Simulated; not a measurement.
# SiC: a frozen normal mode, part 2 of 2

Aim: for SiC, freeze in mode 4 at growing amplitude.

DFT r2SCAN, scalar-relativistic, plane waves, PAW.

### 11 x = -0.075 Å

The input, input.yaml:

```yaml
crystal:
  lattice:
    - [3.0775593349, 0.0, 0.0]
    - [-1.5387796674, 2.6652445657, 0.0]
    - [0.0, 0.0, 10.076769142]
  atoms:
    - { symbol: Si, position: [0.6525966633, 0.3051933266, 0.9378376197] }
    - { symbol: Si, position: [0.3474033367, 0.6948066734, 0.4378376197] }
    - { symbol: Si, position: [0.0062837322, 0.0125674645, 0.6878931817] }
    - { symbol: Si, position: [-0.0062837322, -0.0125674645, 0.1878931817] }
    - { symbol: C, position: [0.670815882, 0.341631764, 0.7498040034] }
    - { symbol: C, position: [0.329184118, 0.658368236, 0.2498040034] }
    - { symbol: C, position: [0.0139321419, 0.0278642838, 0.5004641952] }
    - { symbol: C, position: [-0.0139321419, -0.0278642838, 0.0004641952] }
basis:
  ecutwfc: 500
kpoints:
  mp_grid: { grid: [12, 12, 4] }
hamiltonian:
  xc: r2scan
scf:
  occupations: { method: gaussian, width: 0.05 }
output:
  forces: true
  stress: true
  eigenvalues: true
```

The run is started by

```sh
dft run input.yaml --threads 2 --pin off --max-ram 5120MiB --backend cpu --events-out ev --progress --plain --runs-dir out
```

Log (excerpt; [...] marks lines left out):

```text
[...]
SCF converged after 8 iterations
Free energy (F): -3565.297639 eV
[...]
E sigma→0 (E₀):  -3565.297639 eV
Fermi energy:    10.752065 eV
[...]
--- Forces (eV/Å), atoms counted from 1 ---
  atom   1  Si     0.00000000     0.30265193    -0.01293057
  atom   2  Si    -0.00000000    -0.30265193    -0.01293057
  atom   3  Si    -0.00000000    -0.13102073    -0.00538155
  atom   4  Si     0.00000000     0.13102073    -0.00538155
  atom   5  C     -0.00000000    -0.05126335     0.01724463
  atom   6  C      0.00000000     0.05126335     0.01724463
  atom   7  C     -0.00000000    -0.13340489     0.00105178
  atom   8  C      0.00000000     0.13340489     0.00105178
[...]
--- Stress (GPa, compression-positive) ---
        0.256056      -0.000000      -0.000000
       -0.000000      -0.346309       0.000000
        0.000000       0.000000      -0.028281
  P = ⅓ Tr σ = -0.0395 GPa (-0.395 kbar)
--- Band table (eV; the first three rows and the last of 129) ---
  k-point 0: bands = ["-6.8215", "-5.6043", "-5.5646", "-3.1915", "0.5462", "4.8807", "4.9353", "8.1797", "8.2372", "8.6707", "8.7005", "8.7605", "8.9085", "9.4047", "9.4253", "9.4880", "15.1065", "15.6812", "16.2762", "16.3281", "16.8454", "16.9437", "17.0173"]
[...]
```

Run time: 25 s. Hardware: 2 threads of Intel Xeon Platinum 8375C at 2.90GHz (Ice Lake), shared host; peak memory 0.68 GiB.

### 12 Point x = 0.263 Å

The input, input.yaml:

```yaml
crystal:
  lattice:
    - [3.0775593349, 0.0, 0.0]
    - [-1.5387796674, 2.6652445657, 0.0]
    - [0.0, 0.0, 10.076769142]
  atoms:
    - { symbol: Si, position: [0.7159116784, 0.4318233569, 0.9378376197] }
    - { symbol: Si, position: [0.2840883216, 0.5681766431, 0.4378376197] }
    - { symbol: Si, position: [-0.0219930628, -0.0439861257, 0.6878931817] }
    - { symbol: Si, position: [0.0219930628, 0.0439861257, 0.1878931817] }
    - { symbol: C, position: [0.652144413, 0.3042888261, 0.7498040034] }
    - { symbol: C, position: [0.347855587, 0.6957111739, 0.2498040034] }
    - { symbol: C, position: [-0.0487624967, -0.0975249934, 0.5004641952] }
    - { symbol: C, position: [0.0487624967, 0.0975249934, 0.0004641952] }
basis:
  ecutwfc: 500
kpoints:
  mp_grid: { grid: [12, 12, 4] }
hamiltonian:
  xc: r2scan
scf:
  occupations: { method: gaussian, width: 0.05 }
output:
  forces: true
  stress: true
  eigenvalues: true
```

The run is started by

```sh
dft run input.yaml --threads 2 --pin off --max-ram 5120MiB --backend cpu --events-out ev --progress --plain --runs-dir out
```

Log (excerpt; [...] marks lines left out):

```text
Warning: RAYON_NUM_THREADS=2 ignored (pool sized by the plan → 2); use --threads N
[...]
[... 4 set-up lines as earlier in the session ...]
[...]
Crystal: 8 atoms, lattice volume = 82.654 Å³
Basis set: ecut = 500 eV, 2137 PW (Γ), exchange–correlation on 96×96×300 points (64 copies of the dense FFT grid, shifted against one another)
Bands: 24, of which v1, the nominal top of the filled ones, is band 16 counted from 1 (15 counted from 0)
[... 2 set-up lines as earlier in the session ...]
k-points: 129 of 576 (time reversal used)
[...]
SCF converged after 7 iterations
Free energy (F): -3564.857877 eV
[...]
E sigma→0 (E₀):  -3564.857877 eV
Fermi energy:    10.704450 eV
[...]
--- Forces (eV/Å), atoms counted from 1 ---
  atom   1  Si    -0.00000000    -1.13391826    -0.11308015
  atom   2  Si     0.00000000     1.13391826    -0.11308015
  atom   3  Si     0.00000000     0.54625169    -0.07968750
  atom   4  Si    -0.00000000    -0.54625169    -0.07968750
  atom   5  C      0.00000000     0.00061486     0.19099785
  atom   6  C     -0.00000000    -0.00061486     0.19099785
  atom   7  C      0.00000000     0.45432490     0.00175053
  atom   8  C     -0.00000000    -0.45432490     0.00175053
[...]
--- Stress (GPa, compression-positive) ---
       -0.204575      -0.000000       0.000000
       -0.000000      -1.147096       0.000000
        0.000000       0.000000       0.093869
  P = ⅓ Tr σ = -0.4193 GPa (-4.193 kbar)
--- Band table (eV; the first three rows and the last of 129) ---
[... band rows left out ...]
[...]
```

It took 18 s on 2 threads of Intel Xeon Platinum 8375C at 2.90GHz (Ice Lake), shared host; peak memory 0.68 GiB.

### 13 Results of the scan

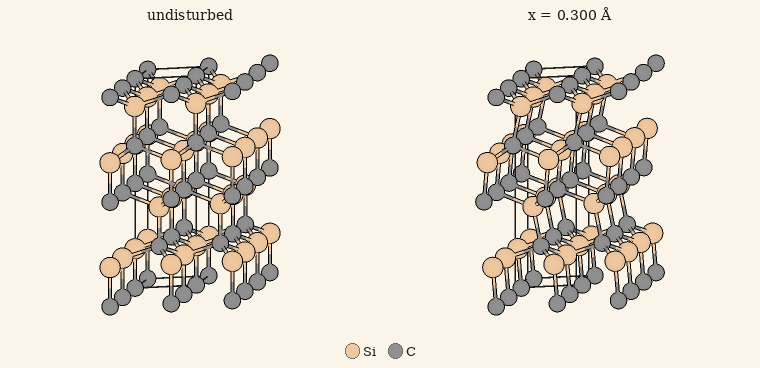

The undisturbed cell and the costliest point of the scan, at one scale, with neighbouring cells.

All points in order; energies are free energies above the reference cell:

```csv
x (Å),ΔE (meV/cell),force along the mode (eV/Å),pressure (GPa),gap on the mesh (eV)
-0.300,602.7,3.976,-0.5,2.18
-0.225,340.7,3.007,-0.3,2.34
-0.150,152.1,2.019,-0.2,2.48
-0.075,38.2,1.017,0.0,2.53
0.000,0.0,0.000,0.0,2.60
0.075,38.6,-1.033,0.0,2.48
0.150,155.3,-2.079,-0.2,2.36
0.225,350.7,-3.132,-0.3,2.24
0.263,478.0,-3.656,-0.4,2.15
0.300,624.8,-4.174,-0.5,2.05
```

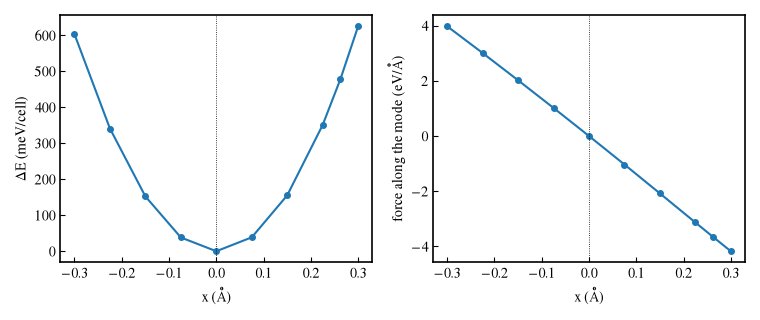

ΔE and force along the mode along the scan.

### 14 Results

The summary covers parts 1 to 2.

| quantity | value |
| --- | --- |
| harmonic wavenumber of the mode | 200 cm⁻¹ |
| the same from the force at an amplitude of 0.075 Å | 200 cm⁻¹ |

**Reading.** The force at the smallest amplitude gives 200 cm⁻¹ against 200 cm⁻¹ from the phonon run, so the curve is close to a parabola there. The undisturbed cell stays the lowest of the sampled points. The gap on the mesh stays between 2.05 and 2.60 eV.
